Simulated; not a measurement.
**AlNi: convergence and level of theory in optics**

Settings are changed, step by step, from a base run on AlNi. The cell comes from an older database entry, whose edges can differ from later determinations, mostly by under a per cent.

Method: DFT, PBE, plane-wave PAW, default files, scalar-relativistic, independent-particle optical response without local fields.

The database entry behind the starting cell differs from later determinations by our own check (about 0.2 % short), so it need not match the best structure at ambient conditions.

### Step 1. The starting structure

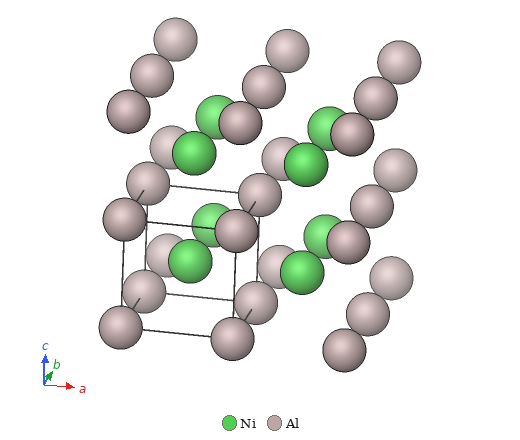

The starting structure, seen slightly off an axis (nickel green, aluminium light grey). 2×2×2 cells are drawn. Some periodic images of atoms are drawn too.

Coordinates:

```cif
data_structure
_symmetry_space_group_name_H-M 'P 1'
_symmetry_Int_Tables_number 1
_cell_length_a 2.8810
_cell_length_b 2.8810
_cell_length_c 2.8810
_cell_angle_alpha 90.000
_cell_angle_beta 90.000
_cell_angle_gamma 90.000
_cell_volume 23.91
loop_
_atom_site_label
_atom_site_type_symbol
_atom_site_fract_x
_atom_site_fract_y
_atom_site_fract_z
_atom_site_occupancy
Ni1 Ni 0.50000 0.50000 0.50000 1
Al2 Al 0.00000 0.00000 0.00000 1
```

### Step 2. Spectrum

With the density converged, the vertical transitions are summed over the zone.

Contents of input.yaml:

```yaml
crystal:
  lattice:
    - [2.881, 0.0, 0.0]
    - [0.0, 2.881, 0.0]
    - [0.0, 0.0, 2.881]
  atoms:
    - { symbol: Ni, position: [0.5, 0.5, 0.5] }
    - { symbol: Al, position: [0.0, 0.0, 0.0] }
kpoints:
  mp_grid: { grid: [10, 10, 10] }
scf:
  occupations: { method: fermi_dirac, width: 0.05 }
hamiltonian:
  xc: pbe
  pseudopotentials: { kind: paw }
output:
  optics:
    e_range: [0, 20]
    de: 0.05
    sigma: 0.1
    drude_damping: 0.03
    nscf_kmesh: { grid: [12, 12, 12] }
    bands: { spectra_wanted_up_to: 20 }
```

Started as:

```
$ dft run input.yaml --threads 4 --pin off --max-ram 8192MiB --backend cpu --events-out ev --progress --plain --runs-dir out
```

Numbers of over 12 decimals in the logs are rounded to 6 here.

Log:

```text
[...]
Crystal: 2 atoms, lattice volume = 23.913 Å³
Basis set: ecut = 420 eV, 461 PW (Γ)
Bands: 15, of which v1, the nominal top of the filled ones, is band 11 counted from 1 (10 counted from 0)
[...]
Space group: Pm-3m (ITA 221), of the structure as read, at distance tolerance 2.9e-5 Å
k-points: 56 of 1000
[...]
SCF 1 converged in 7 iterations: F = -6378.536036 eV  dr2 = 1.99e-12
[...]
SCF converged after 7 iterations
Free energy (F): -6378.536036 eV
[...]
Fermi energy:    13.997025 eV
[...]
(head of the table of spectra)
# intraband_term = drude
# n_periodic_directions = 3
# eps1_interband_at_0(xx yy zz xy xz yz) = 66.851346 66.851346 66.851346 0.000000 -0.000000 0.000000
# eps1_interband_at_0_completed(xx yy zz) = 66.944755 66.944755 66.944755
# k_sum = mesh_cells
# eps2_relative_error = 0.0032
# drude_weight_relative_error = 0.0077
# eps1_interband_at_0_relative_error = 0.0224
# f_sum_interband_n_eff(xx yy zz) = 7.498342 7.498342 7.498342
# f_sum_interband_n_eff_momentum_only(xx yy zz) = 5.783220 5.783220 5.783220
# fermi_ev = 13.985772
# fermi_mp_grid = 12 12 12
# fermi_mp_shift = 0 0 0
# occupation_method = fermi_dirac
# smearing_width_ev = 5e-2
# drude_damping_ev = 3e-2
# drude_plasma_energy_squared_ev2(xx yy zz xy xz yz) = 51.018458 51.018458 51.018458 0.000000 0.000000 0.000000
# drude_plasma_energy_ev(xx yy zz) = 7.142721 7.142721 7.142721
# f_sum_intraband_n_eff(xx yy zz) = 0.884795 0.884795 0.884795
# f_sum_n_eff(xx yy zz) = 8.383136 8.383136 8.383136 of n_electrons = 21.000000
```

Wall time 4.4 s (4 threads of Intel Xeon 6975P-C (Granite Rapids), shared host); peak memory 0.84 GiB; 15 s of CPU time.

This run has no spin polarisation, although Ni can carry a moment.

Numbers from this step:

- main peak of the optical conductivity above 1 eV, first axis: 4.233 eV
- Drude plasma energy, first axis: 7.143 eV
- bands summed: 27
- spectra valid up to: 26.17 eV
- program's estimate of the k-sum error in Im epsilon: 0.32 %
- electrons in the f-sum: 8.383

The Im ε, any direction has structure finer than the step of the table below, so its rows give means over 1 eV, whole bins alone (the curve runs from 0.3 to 20 eV). Peaks (eV: height): 2.5: 18.7, 4.2: 19.6, 5.5: 11.3.

Im ε, any direction against photon energy; means over each step:

| photon energy (eV) | Im ε, any direction |
| --- | --- |
| 1 | 5.32 |
| 2 | 9.97 |
| 3 | 10.5 |
| 4 | 10.4 |
| 5 | 9.58 |
| 6 | 9.61 |
| 7 | 6.18 |
| 8 | 5.59 |
| 9 | 3.56 |
| 10 | 2.41 |
| 11 | 2.03 |
| 12 | 1.51 |
| 13 | 0.996 |
| 14 | 0.877 |
| 15 | 0.762 |
| 16 | 0.726 |
| 17 | 0.608 |
| 18 | 0.638 |
| 19 | 0.533 |

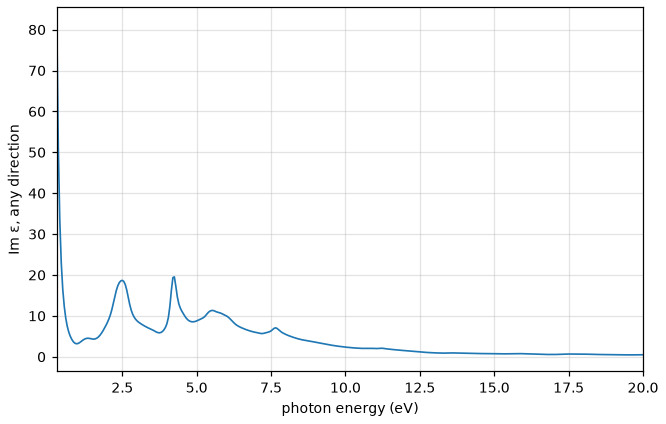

Im ε, any direction against photon energy.

### Step 3. Functional LDA

Another local or semilocal functional on the same cell shows how much of the result is the choice of functional.

This step: DFT, LDA, plane-wave PAW, default files, scalar-relativistic, independent-particle optical response without local fields.

input.yaml, as its differences from that of step 2:

```diff
@@ -13,3 +13,3 @@
 hamiltonian:
-  xc: pbe
+  xc: lda
   pseudopotentials: { kind: paw }
```

Log:

```text
[...]
Crystal: 2 atoms, lattice volume = 23.913 Å³
Basis set: ecut = 420 eV, 461 PW (Γ)
Bands: 15, of which v1, the nominal top of the filled ones, is band 11 counted from 1 (10 counted from 0)
[...]
k-points: 56 of 1000
[...]
SCF 1 converged in 7 iterations: F = -6287.637882 eV  dr2 = 5.33e-13
[...]
SCF converged after 7 iterations
Free energy (F): -6287.637882 eV
[...]
Fermi energy:    13.664848 eV
[...]
(head of the table of spectra)
# intraband_term = drude
# n_periodic_directions = 3
[...]
# eps1_interband_at_0_completed(xx yy zz) = 64.158727 64.158727 64.158727
# k_sum = mesh_cells
# eps2_relative_error = 0.0032
# drude_weight_relative_error = 0.0066
# eps1_interband_at_0_relative_error = 0.0192
# f_sum_interband_n_eff(xx yy zz) = 7.445242 7.445242 7.445242
# f_sum_interband_n_eff_momentum_only(xx yy zz) = 5.771021 5.771021 5.771021
# fermi_ev = 13.648580
# fermi_mp_grid = 12 12 12
# fermi_mp_shift = 0 0 0
# occupation_method = fermi_dirac
# smearing_width_ev = 5e-2
# drude_damping_ev = 3e-2
[...]
# drude_plasma_energy_ev(xx yy zz) = 7.216109 7.216109 7.216109
# f_sum_intraband_n_eff(xx yy zz) = 0.903070 0.903070 0.903070
# f_sum_n_eff(xx yy zz) = 8.348312 8.348312 8.348312 of n_electrons = 21.000000
```

Wall time 4.4 s (4 threads); peak memory 0.85 GiB; 15 s of CPU time.

Numbers from this step:

| Property | Result |
| --- | --- |
| main peak of the optical conductivity above 1 eV, first axis | 4.215 eV |
| Drude plasma energy, first axis | 7.216 eV |
| spectra valid up to | 26.23 eV |
| electrons in the f-sum | 8.348 |

The Im ε has structure finer than the step of the table below, so its rows give means over 1 eV, whole bins alone (the curve runs from 0.3 to 20 eV). Peaks (eV: height): base run 2.5: 18.7, 4.2: 19.6, 5.5: 11.3; functional LDA 2.5: 19.0, 4.2: 19.6.

The runs together. Im ε against photon energy; means over each step:

| photon energy (eV) | base run | functional LDA |
| --- | --- | --- |
| 1 | 5.32 | 5.36 |
| 2 | 9.97 | 10.2 |
| 3 | 10.5 | 10.6 |
| 4 | 10.4 | 10.4 |
| 5 | 9.58 | 9.60 |
| 6 | 9.61 | 9.29 |
| 7 | 6.18 | 6.16 |
| 8 | 5.59 | 5.45 |
| 9 | 3.56 | 3.48 |
| 10 | 2.41 | 2.36 |
| 11 | 2.03 | 2.01 |
| 12 | 1.51 | 1.51 |
| 13 | 0.996 | 0.998 |
| 14 | 0.877 | 0.875 |
| 15 | 0.762 | 0.766 |
| 16 | 0.726 | 0.724 |
| 17 | 0.608 | 0.603 |
| 18 | 0.638 | 0.627 |
| 19 | 0.533 | 0.527 |

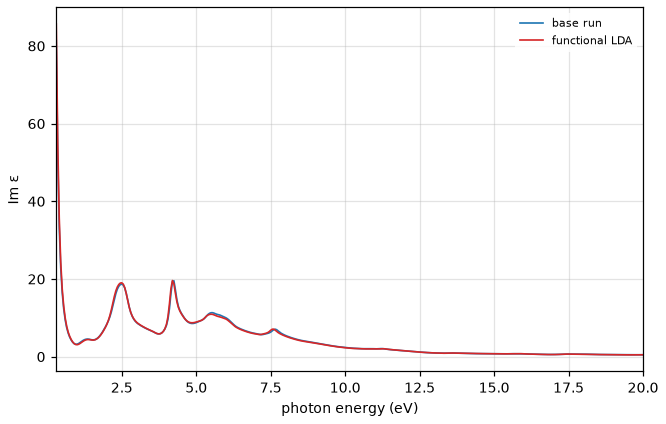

Im ε against photon energy.

The conductivity's main peak above 1 eV goes from 4.23 to 4.21 eV and the Drude plasma energy along the first axis goes from 7.14 to 7.22 eV, at about the same cost.

### Step 4. Functional r2SCAN

Against step 2, at the same geometry, the functional and the cutoff change.

One rung up from the GGA: a meta-GGA.

This step: DFT, r2SCAN, plane-wave PAW, default files, scalar-relativistic, independent-particle optical response without local fields.

input.yaml, as its differences from that of step 3:

```diff
@@ -13,3 +13,3 @@
 hamiltonian:
-  xc: lda
+  xc: r2scan
   pseudopotentials: { kind: paw }
```

Total energies of two functionals don't compare. The cutoff isn't typed and follows the default for these files.

Log:

```text
[...]
Crystal: 2 atoms, lattice volume = 23.913 Å³
Basis set: ecut = 500 eV, 619 PW (Γ), exchange–correlation on 96×96×96 points (64 copies of the dense FFT grid, shifted against one another)
Bands: 15, of which v1, the nominal top of the filled ones, is band 11 counted from 1 (10 counted from 0)
[...]
k-points: 56 of 1000
[...]
SCF 1 converged in 10 iterations: F = -6387.057189 eV  dr2 = 2.17e-12
[...]
SCF converged after 10 iterations
Free energy (F): -6387.057189 eV
[...]
Fermi energy:    13.847508 eV
[...]
(head of the table of spectra)
# intraband_term = drude
# n_periodic_directions = 3
[...]
# eps1_interband_at_0_completed(xx yy zz) = 65.839801 65.839801 65.839801
# k_sum = mesh_cells
# eps2_relative_error = 0.0011
# drude_weight_relative_error = 0.0039
# eps1_interband_at_0_relative_error = 0.0096
# f_sum_interband_n_eff(xx yy zz) = 7.931037 7.931037 7.931037
# f_sum_interband_n_eff_momentum_only(xx yy zz) = 5.535673 5.535673 5.535673
# fermi_ev = 13.846968
# fermi_mp_grid = 12 12 12
# fermi_mp_shift = 0 0 0
# occupation_method = fermi_dirac
# smearing_width_ev = 5e-2
# drude_damping_ev = 3e-2
[...]
# drude_plasma_energy_ev(xx yy zz) = 7.214595 7.214595 7.214595
# f_sum_intraband_n_eff(xx yy zz) = 0.902691 0.902691 0.902691
# f_sum_n_eff(xx yy zz) = 8.833728 8.833728 8.833728 of n_electrons = 21.000000
```

It took 9.3 s on 4 threads; peak memory 1.1 GiB; 35 s of CPU time.

Numbers from this step:

- main peak of the optical conductivity above 1 eV, first axis: 4.453 eV
- Drude plasma energy, first axis: 7.215 eV
- spectra valid up to: 27.86 eV
- program's estimate of the k-sum error in Im epsilon: 0.11 %
- electrons in the f-sum: 8.834

The Im ε has structure finer than the step of the table below, so its rows give means over 1 eV, whole bins alone (the curve runs from 0.3 to 20 eV). Peaks (eV: height): base run 2.5: 18.7, 4.2: 19.6, 5.5: 11.3; functional r2SCAN 2.6: 17.3, 4.5: 19.6, 6.0: 10.9.

The runs together. The Im ε by photon energy; means over each step:

| photon energy (eV) | base run | functional r2SCAN |
| --- | --- | --- |
| 1 | 5.32 | 5.25 |
| 2 | 9.97 | 7.57 |
| 3 | 10.5 | 11.5 |
| 4 | 10.4 | 8.62 |
| 5 | 9.58 | 9.47 |
| 6 | 9.61 | 10.0 |
| 7 | 6.18 | 6.57 |
| 8 | 5.59 | 5.50 |
| 9 | 3.56 | 4.32 |
| 10 | 2.41 | 2.89 |
| 11 | 2.03 | 2.09 |
| 12 | 1.51 | 1.83 |
| 13 | 0.996 | 1.24 |
| 14 | 0.877 | 0.883 |
| 15 | 0.762 | 0.802 |
| 16 | 0.726 | 0.711 |
| 17 | 0.608 | 0.684 |
| 18 | 0.638 | 0.593 |
| 19 | 0.533 | 0.628 |

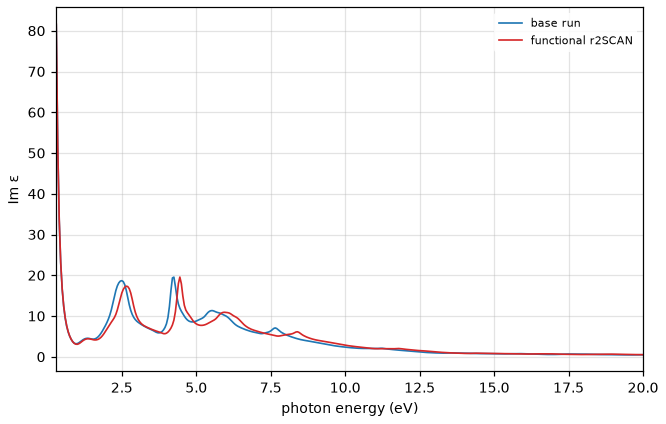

Im ε against photon energy.

The conductivity's main peak above 1 eV goes from 4.23 to 4.45 eV and the Drude plasma energy along the first axis goes from 7.14 to 7.21 eV, at 2.1 times the base run's time.

### Step 5. Cost and result

Times are for 4 threads of Intel Xeon 6975P-C (Granite Rapids), shared host. The series side by side:

| no. | run | main peak of the optical conductivity above 1 eV, first axis (eV) | Drude plasma energy, first axis (eV) | time | memory (GiB) |
| --- | --- | --- | --- | --- | --- |
| 1 | spectrum | 4.233 | 7.143 | 4.4 s | 0.84 |
| 2 | functional LDA | 4.215 | 7.216 | 4.4 s | 0.85 |
| 3 | functional r2SCAN | 4.453 | 7.215 | 9.3 s | 1.1 |

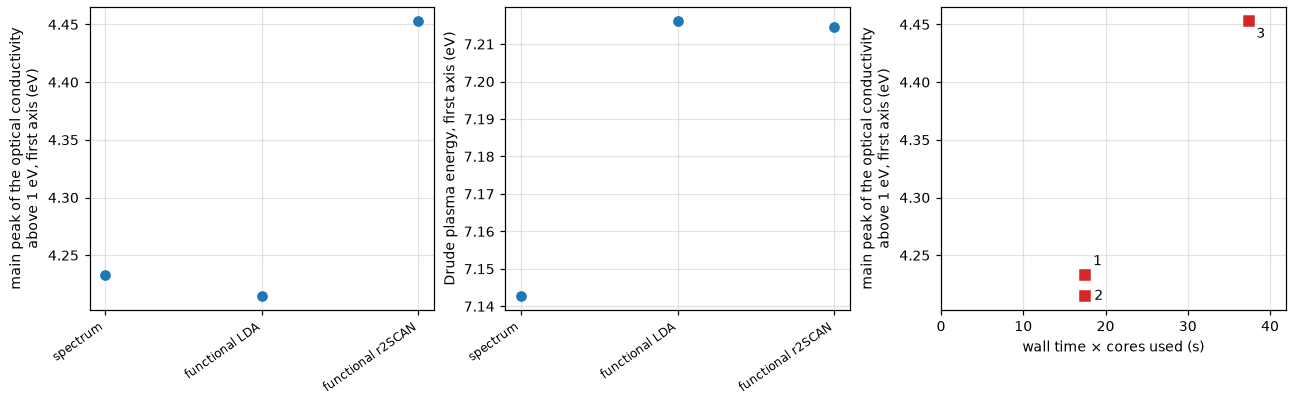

The series as plots; the last panel sets the first result against cost, with the runs numbered as in the table.

### Step 6. Results

```json
{
  "main peak of the optical conductivity above 1 eV, first axis": "4.23 eV",
  "Drude plasma energy, first axis": "7.14 eV"
}
```

**Reading.** The Drude plasma energy along the first axis moves most in “functional LDA” (+1 %) and “functional r2SCAN” (+1 %). Along x the bare Drude plasma energy is 7.1 eV; Re ε first rises through zero at 1.76 eV, far lower, because interband transitions screen the carriers. Im ε is 5.3 there, so the loss peak at that energy is weak. In the base run ε includes the program's bounded estimate of what the bands above those summed add. The carriers' damping of 0.03 eV is typed, not computed; at 0.8 eV the carriers give 69 % of Im ε along the first axis; the rest comes from the sum over bands, which at low energy also holds close bands and the noise of the mesh. The run has no spin polarisation; magnetic order or correlation, untested here, could change the spectrum. The Fermi-Dirac width of 0.05 eV acts as an electron temperature of 580 K in the carriers' term.

[Logs are printed without paths, hosts, clocks, repeated set-up lines and the standing remarks that a program may print on its own settings, such as how far it seeks lower states.]

[Hosts, paths, dates, database ids (printed as entryN), source tags and the programs' standing remarks are cut or masked in the printed files.]
